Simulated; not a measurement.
# Simulated emission lines of SnO monolayer compressed by 3 %

SnO monolayer compressed by 3 %, a = 3.685 Å in the plane. A PBEsol calculation by the program (a plane-wave cutoff of 420 eV and 8 × 8 × 1 k-points). Each emission line was made from the density of states around the emitting atom, broadened by 0.8 eV (Gaussian, full width), by the core hole's lifetime and by 0.03 eV more for each eV of depth, for the lifetime of the hole that is left in the band, without transition matrix elements; energies count from the valence-band top, not from the core level.

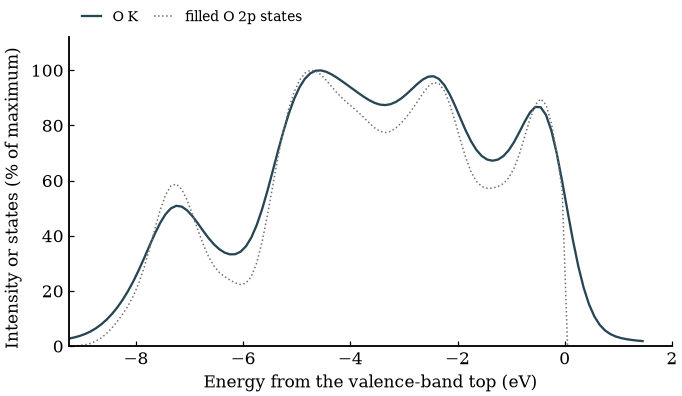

Maxima of at least 15 % of a line's height: O K at −7.2 eV (51 %), −4.6 eV (100 %), −2.5 eV (98 %) and −0.5 eV (87 %). Each line shows only some of the states around its own atom: O K the p states of O.

Measured cost: 5.9 s on 4 threads of Arm Neoverse V1, shared host (SCF, states at listed k-points and DOS, PBEsol, SnO, 4 atoms, k-mesh 8×8×1, cutoff 420 eV).
